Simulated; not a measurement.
# La_Mg in MgO (Fm-3m), charge +1

One charge state (+1) of a substitutional impurity in MgO (Fm-3m), run in a cell of 54 host atoms with 1 Mg taken out and 1 La put in.

Method: plane-wave PAW DFT, r2SCAN; relaxation and single points of a defect supercell at fixed charge in a uniform background.

## 1. Starting point

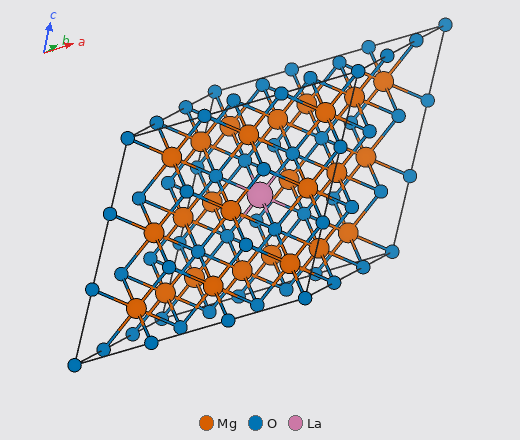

The cell as given, from a free direction (magnesium orange, oxygen blue, lanthanum pink). Bonds to atoms that aren't drawn are left out. Some periodic images of atoms are drawn too.

The cell holds 54 atoms: 26 Mg, 27 O and 1 La. Its edges and angles: a = 8.925 Å, b = 8.925 Å, c = 8.925 Å, α = 60.0°, β = 60.0°, γ = 60.0°. It derives from MgO (space group Fm-3m). Nearest the centre at fractional (0.667, 0.667, 0.333): La51 at 0.00 Å, O28 at 2.10 Å, O32 at 2.10 Å, O44 at 2.10 Å, O50 at 2.10 Å, O46 at 2.10 Å, O34 at 2.10 Å, Mg35 at 2.98 Å. The cell carries charge +1.

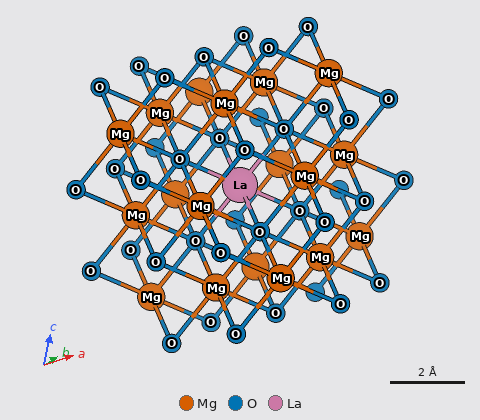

The atoms within 5 Å of the centre.

Known beforehand: the electronic dielectric constant, 3.24, and the static one, 10.37, from a response run on this crystal (DFPT, PBEsol) at that run's own cell.

The cell's shortest repeat is 8.9 Å.

## 2. Relaxation, r2SCAN

Each atom starts 0.05 Å or so off its site in a random direction: a symmetric start keeps its symmetry, and would miss off-centre moves and Jahn–Teller distortions. Forces are taken at one point at (¼, ¼, ¼). The cell holds 1 electron fewer than the neutral one, with a uniform background that keeps it neutral on the whole.

Input file qp1.relax/input.yaml:

```yaml
crystal:
  lattice:
    - [0.0, 6.31124291, 6.31124291]
    - [6.31124291, 0.0, 6.31124291]
    - [6.31124291, 6.31124291, 0.0]
  atoms:
    - { symbol: Mg, position: [0.0, 0.0, 0.0] }
    - { symbol: O, position: [0.16666667, 0.16666667, 0.16666667] }
    - { symbol: Mg, position: [0.0, 0.0, 0.33333333] }
    - { symbol: O, position: [0.16666667, 0.16666667, 0.5] }
    - { symbol: Mg, position: [0.0, 0.0, 0.66666667] }
    - { symbol: O, position: [0.16666667, 0.16666667, 0.83333333] }
    - { symbol: Mg, position: [0.0, 0.33333333, 0.0] }
    - { symbol: O, position: [0.16666667, 0.5, 0.16666667] }
    - { symbol: Mg, position: [0.0, 0.33333333, 0.33333333] }
    - { symbol: O, position: [0.16666667, 0.5, 0.5] }
    - { symbol: Mg, position: [0.0, 0.33333333, 0.66666667] }
    - { symbol: O, position: [0.16666667, 0.5, 0.83333333] }
    - { symbol: Mg, position: [0.0, 0.66666667, 0.0] }
    - { symbol: O, position: [0.16666667, 0.83333333, 0.16666667] }
    - { symbol: Mg, position: [0.0, 0.66666667, 0.33333333] }
    - { symbol: O, position: [0.16666667, 0.83333333, 0.5] }
    - { symbol: Mg, position: [0.0, 0.66666667, 0.66666667] }
    - { symbol: O, position: [0.16666667, 0.83333333, 0.83333333] }
    - { symbol: Mg, position: [0.33333333, 0.0, 0.0] }
    - { symbol: O, position: [0.5, 0.16666667, 0.16666667] }
    - { symbol: Mg, position: [0.33333333, 0.0, 0.33333333] }
    - { symbol: O, position: [0.5, 0.16666667, 0.5] }
    - { symbol: Mg, position: [0.33333333, 0.0, 0.66666667] }
    - { symbol: O, position: [0.5, 0.16666667, 0.83333333] }
    - { symbol: Mg, position: [0.33333333, 0.33333333, 0.0] }
    - { symbol: O, position: [0.5, 0.5, 0.16666667] }
    - { symbol: Mg, position: [0.33333333, 0.33333333, 0.33333333] }
    - { symbol: O, position: [0.5, 0.5, 0.5] }
    - { symbol: Mg, position: [0.33333333, 0.33333333, 0.66666667] }
    - { symbol: O, position: [0.5, 0.5, 0.83333333] }
    - { symbol: Mg, position: [0.33333333, 0.66666667, 0.0] }
    - { symbol: O, position: [0.5, 0.83333333, 0.16666667] }
    - { symbol: Mg, position: [0.33333333, 0.66666667, 0.33333333] }
    - { symbol: O, position: [0.5, 0.83333333, 0.5] }
    - { symbol: Mg, position: [0.33333333, 0.66666667, 0.66666667] }
    - { symbol: O, position: [0.5, 0.83333333, 0.83333333] }
    - { symbol: Mg, position: [0.66666667, 0.0, 0.0] }
    - { symbol: O, position: [0.83333333, 0.16666667, 0.16666667] }
    - { symbol: Mg, position: [0.66666667, 0.0, 0.33333333] }
    - { symbol: O, position: [0.83333333, 0.16666667, 0.5] }
    - { symbol: Mg, position: [0.66666667, 0.0, 0.66666667] }
    - { symbol: O, position: [0.83333333, 0.16666667, 0.83333333] }
    - { symbol: Mg, position: [0.66666667, 0.33333333, 0.0] }
    - { symbol: O, position: [0.83333333, 0.5, 0.16666667] }
    - { symbol: Mg, position: [0.66666667, 0.33333333, 0.33333333] }
    - { symbol: O, position: [0.83333333, 0.5, 0.5] }
    - { symbol: Mg, position: [0.66666667, 0.33333333, 0.66666667] }
    - { symbol: O, position: [0.83333333, 0.5, 0.83333333] }
    - { symbol: Mg, position: [0.66666667, 0.66666667, 0.0] }
    - { symbol: O, position: [0.83333333, 0.83333333, 0.16666667] }
    - { symbol: La, position: [0.66666667, 0.66666667, 0.33333333] }
    - { symbol: O, position: [0.83333333, 0.83333333, 0.5] }
    - { symbol: Mg, position: [0.66666667, 0.66666667, 0.66666667] }
    - { symbol: O, position: [0.83333333, 0.83333333, 0.83333333] }
  host:
    repeats: [3, 3, 3]
    atoms:
      - { symbol: Mg, position: [0.0, 0.0, 0.0] }
      - { symbol: O, position: [0.5, 0.5, 0.5] }
total_charge: 1
basis:
  ecutwfc: 500
  xc_grid: 2
hamiltonian:
  xc: r2scan
  pseudopotentials: { kind: paw, paw: { folder: soft_1 } }
kpoints:
  mp_grid: { grid: [1, 1, 1], shift: [0.25, 0.25, 0.25] }
scf:
  occupations: { method: fixed }
  max_iter: 80
output:
  forces: true
  charged_corrections:
    epsilon: 3.24
    static_epsilon: 10.37
    defect_position: [0.666667, 0.666667, 0.333333]
relax:
  f_tol: 0.02
  max_steps: 80
  random_displacement: { amplitude: 0.05, seed: 9078 }
checkpoint:
  write: "../qp1.relax.run"
  compress: false
  write_wavefunctions: true
  write_every: 100000
```

Command:

```
> dft run input.yaml --threads 4 --pin off --max-ram 7536MiB --backend cpu --events-out ev --progress --plain --runs-dir out
```

Numbers of over 12 decimals in the logs are rounded to 6 here.

Log:

```text
[... repeated set-up lines and file paths are left out, and long positions are rounded to six places ...]
Engine: dft, aarch64-unknown-linux-gnu
Pseudopotentials: kind: paw
Pseudopotential: Mg, paw, valence charge 10, recommended cutoff 500 eV (meta_gga), soft_1/Mg.paw
Pseudopotential: O, paw, valence charge 6, recommended cutoff 500 eV (meta_gga), soft_1/O.paw
Pseudopotential: La, paw, valence charge 11, recommended cutoff 500 eV (meta_gga), soft_1/La.paw
Functional definition: r2SCAN
  parameter k0 = 0.174
  parameter k1 = 0.065
  parameter a1 = 4.9479
  exchange = r2scan_x(k0 = k0, k1 = k1, a1 = a1)
  correlation = r2scan_c
Crystal: 54 atoms, lattice volume = 502.776 Å³
Basis set: ecut = 500 eV, 12675 PW (Γ), exchange–correlation on 144×144×144 points (8 copies of the dense FFT grid, shifted against one another)
Bands: 270, of which v1, the nominal top of the filled ones, is band 216 counted from 1 (215 counted from 0)
Symmetry: 1 space group operations
k-points: 1
Non-local potential: Mg, projectors of the file, l = 0: 3, l = 1: 2, l = 2: 1
Non-local potential: O, projectors of the file, l = 0: 2, l = 1: 2, l = 2: 1
Non-local potential: La, projectors of the file, l = 0: 3, l = 1: 2, l = 2: 2, l = 3: 3
PAW form: soft (Blöchl's): semilocal exchange-correlation on the pseudo side does not see the compensation charge
PAW frozen core: Mg, regenerated for the run's functional (the file was generated under x = pbe(κ = 0.804, μ = 0.219515), c = pbe(β = 0.066725))
PAW frozen core: O, regenerated for the run's functional (the file was generated under x = pbe(κ = 0.804, μ = 0.219515), c = pbe(β = 0.066725))
PAW frozen core: La, regenerated for the run's functional (the file was generated under x = pbe(κ = 0.804, μ = 0.219515), c = pbe(β = 0.066725))
PAW one-centre angular grid: Mg, 302 points (default); XC on 224 Gauss nodes
PAW one-centre angular grid: O, 302 points (default); XC on 160 Gauss nodes
PAW one-centre angular grid: La, 974 points (default); XC on 160 Gauss nodes
Initial density: superposition of atomic densities (chi_scale 0.1, normalization cell, long waves kept (reshape's long-wave potential 0.06 eV rms))
Initial wavefunctions: pseudopotential atomic-orbital guess
Functional: x = r2scan, c = r2scan; τ floored in thin density (d = 2e-4 eV/Å³)
SCF iter   1: F=—  HF=-71788.585921 eV  |F-HF|=—  |Δ(HF+E_count)|=         —  Δρ=8.53e-2  dr2=2.66e1  dr2_τ=2.23e0  ethr=3.10e-3  ⟨swp⟩=5.0  Hψ=763  notcnv=0  defer=50
preconditioner: auto → Resta (q_TF=auto, 2.660 Å⁻¹)  ε∞=3.4  [insulator: Δε(μ)=3.510 eV  Ē_g=16.037 eV  n_scr=168 (ndim 8)  ℏωp=24.7 eV  f_vac=0.000  ε∞_Penn≈3.4]
SCF iter   2: F=—  HF=-71793.151741 eV  |F-HF|=—  |Δ(HF+E_count)|=    4.57e0  Δρ=4.35e-2  dr2=6.61e0  dr2_τ=2.94e-1  ethr=3.10e-3  ⟨swp⟩=4.0  Hψ=492  notcnv=0  defer=52
SCF iter   3: F=—  HF=-71796.920742 eV  |F-HF|=—  |Δ(HF+E_count)|=    3.77e0  Δρ=1.47e-2  dr2=6.61e-1  dr2_τ=1.13e-1  ethr=1.53e-3  ⟨swp⟩=4.0  Hψ=446  notcnv=0  defer=49
SCF iter   4: F=—  HF=-71797.160179 eV  |F-HF|=—  |Δ(HF+E_count)|=   2.39e-1  Δρ=4.38e-3  dr2=8.24e-2  dr2_τ=1.12e-2  ethr=1.53e-4  ⟨swp⟩=3.0  Hψ=406  notcnv=0  defer=52
SCF iter   5: F=—  HF=-71797.178286 eV  |F-HF|=—  |Δ(HF+E_count)|=   1.81e-2  Δρ=1.08e-3  dr2=3.26e-3  dr2_τ=4.39e-4  ethr=1.91e-5  ⟨swp⟩=3.0  Hψ=335  notcnv=0  defer=52
SCF iter   6: F=—  HF=-71797.182521 eV  |F-HF|=—  |Δ(HF+E_count)|=   4.23e-3  Δρ=3.38e-4  dr2=3.11e-4  dr2_τ=3.51e-5  ethr=7.54e-7  ⟨swp⟩=2.0  Hψ=384  notcnv=0  defer=52
SCF iter   7: F=—  HF=-71797.182877 eV  |F-HF|=—  |Δ(HF+E_count)|=   3.57e-4  Δρ=1.10e-4  dr2=3.99e-5  dr2_τ=5.76e-6  ethr=7.21e-8  ⟨swp⟩=2.0  Hψ=333  notcnv=0  defer=52
SCF iter   8: F=-71797.182879 eV  HF=-71797.182878 eV  |F-HF|=1.27e-6  |Δ(HF+E_count)|=   2.50e-7  Δρ=2.21e-5  dr2=1.42e-6  dr2_τ=1.86e-7  ethr=2.31e-9  ⟨swp⟩=4.0  Hψ=818  notcnv=0
SCF 1 converged in 8 iterations: F = -71797.182879 eV  dr2 = 1.42e-6
  greatest PAW one-centre occupation: 1.000 electrons in one spin orbital (limit 2), on the Mg atom at site 38 (counted from 0), in its partial waves of l = 0
relax step   1: F+E_penalty+E_count = -71797.18287892 eV  Δ(F+E_penalty+E_count) = +0.000e0 eV  max|allowed force component| = 5.671e0 eV/Å  Δτ_max = 0.0000 Å  (8 SCF iters, dr2 threshold 1.00e-5 eV, accepted)
[... the SCF cycles and remarks between the steps are left out from here to the last step ...]
relax step   2: F+E_penalty+E_count = -71800.27811004 eV  Δ(F+E_penalty+E_count) = -3.095e0 eV  max|allowed force component| = 8.806e-1 eV/Å  Δτ_max = 0.1951 Å  (6 SCF iters, dr2 threshold 1.00e-4 eV, accepted)
relax step   3: F+E_penalty+E_count = -71800.75255743 eV  Δ(F+E_penalty+E_count) = -4.744e-1 eV  max|allowed force component| = 7.658e-2 eV/Å  Δτ_max = 0.0710 Å  (6 SCF iters, dr2 threshold 4.85e-5 eV, accepted)
relax step   4: F+E_penalty+E_count = -71800.70524823 eV  Δ(F+E_penalty+E_count) = +4.731e-2 eV  max|allowed force component| = 2.849e-1 eV/Å  Δτ_max = 0.0657 Å  (8 SCF iters, rejected (line search))
relax step   5: F+E_penalty+E_count = -71800.75494600 eV  Δ(F+E_penalty+E_count) = -2.389e-3 eV  max|allowed force component| = 3.284e-2 eV/Å  Δτ_max = 0.0060 Å  (8 SCF iters, accepted)
SCF iter   1: F=—  HF=-71800.754607 eV  |F-HF|=—  |Δ(HF+E_count)|=         —  Δρ=1.59e-4  dr2=1.15e-4  dr2_τ=1.00e-3  ethr=1.69e-7  ⟨swp⟩=4.0  Hψ=481  notcnv=0  defer=52
SCF iter   2: F=—  HF=-71800.754577 eV  |F-HF|=—  |Δ(HF+E_count)|=   3.01e-5  Δρ=8.71e-5  dr2=3.04e-5  dr2_τ=2.07e-6  ethr=2.67e-8  ⟨swp⟩=2.0  Hψ=400  notcnv=0  defer=49
SCF iter   3: F=—  HF=-71800.755162 eV  |F-HF|=—  |Δ(HF+E_count)|=   5.84e-4  Δρ=2.99e-5  dr2=3.08e-6  dr2_τ=5.97e-7  ethr=7.03e-9  ⟨swp⟩=2.0  Hψ=418  notcnv=0  defer=49
SCF iter   4: F=—  HF=-71800.755162 eV  |F-HF|=—  |Δ(HF+E_count)|=   3.39e-7  Δρ=9.06e-6  dr2=2.13e-7  dr2_τ=3.18e-8  ethr=7.12e-10  ⟨swp⟩=2.0  Hψ=332  notcnv=0  defer=49
SCF iter   5: F=-71800.755162 eV  HF=-71800.755162 eV  |F-HF|=9.01e-9  |Δ(HF+E_count)|=   1.44e-7  Δρ=3.17e-6  dr2=3.02e-8  dr2_τ=3.73e-9  ethr=2.31e-11  ⟨swp⟩=4.0  Hψ=792  notcnv=0
SCF 6 converged in 5 iterations: F = -71800.755162 eV  dr2 = 3.02e-8
relax step   6: F+E_penalty+E_count = -71800.75516209 eV  Δ(F+E_penalty+E_count) = -2.161e-4 eV  max|allowed force component| = 8.562e-3 eV/Å  Δτ_max = 0.0016 Å  (5 SCF iters, accepted)
NSCF: frozen V_eff on 1 k-points
the band table was solved once a step of the walk had ended and its energy, with any forces and stress, was formed, with the checks that follow a solve (1142 applications of the Hamiltonian). They found nothing against the state; [...]
iter 1 solved again at ethr=7.00e-12 eV; its pass at ethr=3.10e-3 eV (dr2=3.02e-8 eV) is discarded
SCF iter   1: F=—  HF=-71800.755162 eV  |F-HF|=—  |Δ(HF+E_count)|=         —  Δρ=3.17e-6  dr2=3.02e-8  dr2_τ=3.73e-9  ethr=7.00e-12  ⟨swp⟩=1.0  Hψ=751  notcnv=0
SCF iter   2: F=-71800.755162 eV  HF=-71800.755162 eV  |F-HF|=6.78e-9  |Δ(HF+E_count)|=   8.35e-9  Δρ=1.68e-6  dr2=8.90e-9  dr2_τ=8.60e-10  ethr=6.99e-12  ⟨swp⟩=3.0  Hψ=602  notcnv=0
SCF 7 converged in 2 iterations: F = -71800.755162 eV  dr2 = 8.90e-9
NSCF: frozen V_eff on 1 k-points
the band table was solved once a step of the walk had ended and its energy, with any forces and stress, was formed, with the checks that follow a solve (814 applications of the Hamiltonian). They found nothing against the state; [...]
SCF converged after 2 iterations
Free energy (F): -71800.755162 eV
Harris-Foulkes:  -71800.755162 eV  (|F-HF|=6.78e-9)
Internal energy: -71800.755162 eV  (E = F + TS)
E sigma→0 (E₀):  -71800.755162 eV
Fermi energy:    8.238606 eV
--- Per-component energies (eV) ---
  E_band       = -7915.758451
  E_kinetic    = 6736.432384
  E_local      = -44415.174454  (includes V_loc(G=0)·N_el)
  E_nonlocal   = 6551.247730
  E_hartree    = 14859.449615
  E_xc         = -2774.575331
  E_vxc        = -3959.141398  (∫ρ·V_xc dr)
  E_paw        = -17803.914219  (= ΣΔE_a)
  E_vpaw       = -2798.133318  (= ΣTr[D̂ρ^β])
  E_aug_tail   = 0.007313  (compensation charges beyond the density's cutoff)
  E_vtau       = 250.103292  (kinetic-family band-sum trace: ∫τ·v_τ [+ j·A + Jᵃ·Aᵃ] dr)
  E_ewald      = -34952.752603
  E_core_change = -1.475597  (= ΣΔE_core)
  E_smearing   = -0.000000  (= −TS)
  E_closure    = 0.000000  (closes the sum)
  E_deformation_potential = 19.230774  (in the stress; not in F)
  Σ components = -71800.755162   (vs F -71800.755162, Δ=0.00e0)
--- Forces (eV/Å), atoms counted from 1 ---
  atom   1  Mg    -0.00038616     0.00045951     0.00032449
  atom   2  O     -0.00095266    -0.00016585     0.00019147
  [... 25 atoms left out ...]
  atom  28  O      0.00232523     0.00055592    -0.00709735
  [... 3 atoms left out ...]
  atom  32  O      0.00235905    -0.00720081     0.00086079
  [... 1 atom left out ...]
  atom  34  O      0.00834217    -0.00225874    -0.00206151
  atom  35  Mg     0.00013990     0.00053853    -0.00048667
  [... 8 atoms left out ...]
  atom  44  O     -0.00867563     0.00296703     0.00265587
  [... 1 atom left out ...]
  atom  46  O     -0.00331310     0.00801137     0.00015200
  atom  47  Mg    -0.00009878     0.00129744    -0.00123666
  [... 2 atoms left out ...]
  atom  50  O     -0.00276668    -0.00012185     0.00799596
  atom  51  La    -0.00028947     0.00074004    -0.00053143
  [... 1 atom left out ...]
  atom  53  Mg     0.00273293     0.00341096     0.00048558
  [... 1 atom left out ...]
  max |Σ_I F_I| component: 1.81e-2 eV/Å
--- Charged-cell corrections in eV (Makov–Payne, q = +1.000 e, ε = 10.370) ---
  F (periodic)     = -71800.755162  (uncorrected; the corrections below are reported, never added to it)
  E_corr1          = +0.252188  (monopole, q²α_M/2εL)
  F Makov-Payne    = -71800.502974  (F + E_corr1; no measured alignment; for a localised charge, not one spread in a band: unchecked)
  no potential alignment in this run, which stands beside a crystal: run the host's input off dft write-host-input, and read the two finished runs by dft place-levels (neither reads a slab, a wire or a sheet, whose cell leaves a vacuum)
--- Band table (eV) ---
  k-point 0: bands = ["-66.6854", "-66.6840", "-66.6837", "-66.6825", [... 262 left out ...] "21.5385", "21.6613", "21.6805", "21.6808"]
--- Relaxed structure (6 steps of the walk, 5 accepted, 0 SCFs on fresh bases) ---
  F+E_penalty+E_count = -71800.75516209 eV   max|allowed force component| = 8.562e-3 eV/Å
  atoms:
    - { symbol: Mg, position: [0.003745, 0.002751, -0.003182] }
    - { symbol: O, position: [0.167325, 0.166339, 0.166069] }
    [... 25 atoms left out ...]
    - { symbol: O, position: [0.487438, 0.486426, 0.513662] }
    [... 3 atoms left out ...]
    - { symbol: O, position: [0.487428, 0.846798, 0.153293] }
    [... 1 atom left out ...]
    - { symbol: O, position: [0.486935, 0.846287, 0.513154] }
    - { symbol: Mg, position: [0.324902, 0.666363, 0.675684] }
    [... 8 atoms left out ...]
    - { symbol: O, position: [0.847756, 0.486446, 0.153310] }
    [... 1 atom left out ...]
    - { symbol: O, position: [0.847242, 0.485946, 0.513178] }
    - { symbol: Mg, position: [0.667362, 0.323919, 0.675667] }
    [... 2 atoms left out ...]
    - { symbol: O, position: [0.847252, 0.846309, 0.152807] }
    - { symbol: La, position: [0.667338, 0.666376, 0.333220] }
    [... 1 atom left out ...]
    - { symbol: Mg, position: [0.667260, 0.666275, 0.675739] }
    [... 1 atom left out ...]
```

It took 85 s on 4 threads of Arm Neoverse V1, shared host; peak memory 1.6 GiB.

The steps of the relaxation:

```
step  energy less that of the first step (eV)  largest force component (eV/Å)
   1                                   0.0000                          5.6710
   2                                  -3.0952                          0.8806
   3                                  -3.5697                          0.0766
   4                                  -3.5224                          0.2849
   5                                  -3.5721                          0.0328
   6                                  -3.5723                          0.0086
```

Relaxation step 4 was tried and not accepted.

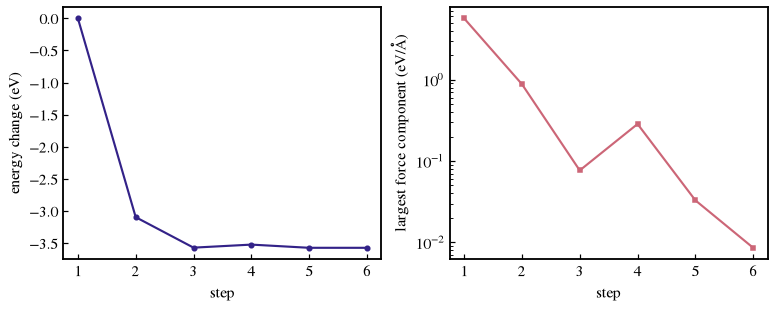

Energy and largest force along the relaxation.

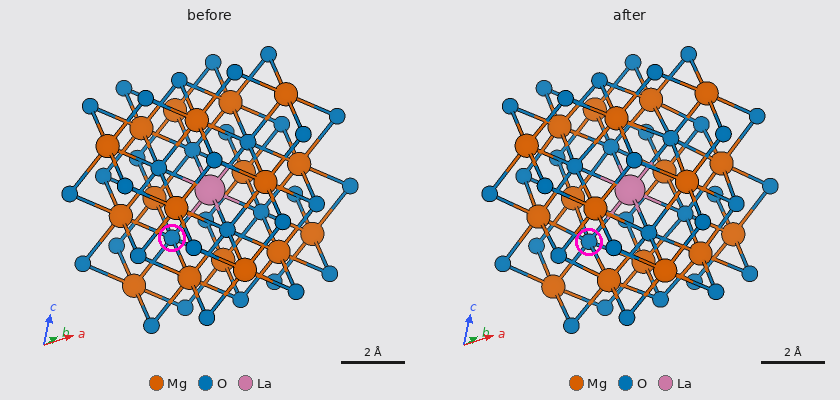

Before and after: the atoms that start within 5 Å of the centre. O32, which moves most, is ringed if it is among them.

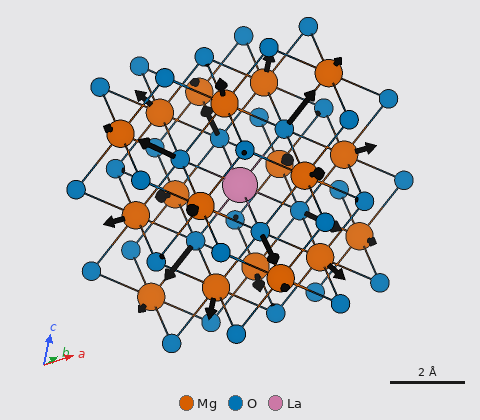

Displacements in the relaxation from the typed sites near the centre, exaggerated, the mean shift taken out; the longest in the cell stands for 0.17 Å.

The atoms that moved most (Å, from the sites as typed, ahead of the random displacement, the mean shift of all atoms taken out):

```
atom      dx      dy      dz  length
 O32   0.003  -0.167   0.003   0.168
 O28   0.003   0.003  -0.167   0.167
 O34   0.167  -0.003  -0.003   0.167
 O50  -0.003  -0.003   0.167   0.167
 O44  -0.167   0.003   0.003   0.167
 O46  -0.003   0.167  -0.003   0.167
Mg21   0.058  -0.058   0.000   0.082
Mg33   0.001  -0.058  -0.058   0.081
```

The largest force component ends at 0.0086 eV/Å, within the tolerance of 0.02 eV/Å. The energy fell by 3.57 eV, counted from the randomly displaced start.

Neighbours of La51 at the end:

```
atom  distance (Å)
 O32         2.271
 O44         2.271
 O34         2.271
 O50         2.271
 O28         2.271
 O46         2.271
Mg49         3.056
Mg39         3.056
Mg53         3.056
Mg45         3.056
Mg37         3.056
Mg33         3.056
Mg21         3.057
Mg35         3.057
Mg47         3.057
Mg15         3.057
```

(Continued in part 2 of 2.)

[Logs are printed without paths, hosts, clocks, repeated set-up lines and the standing remarks that a program may print on its own settings, such as how far it seeks lower states.]

[Hosts, paths, dates, database ids (printed as entryN), source tags and the programs' standing remarks are cut or masked in the printed files.]

[A defect's name tells the site on which it was built; relaxed atoms can leave that site.]

[For some hosts the program warned that the k-mesh of the response run may be too coarse for force constants and the static dielectric constant; such warnings are not shown here.]
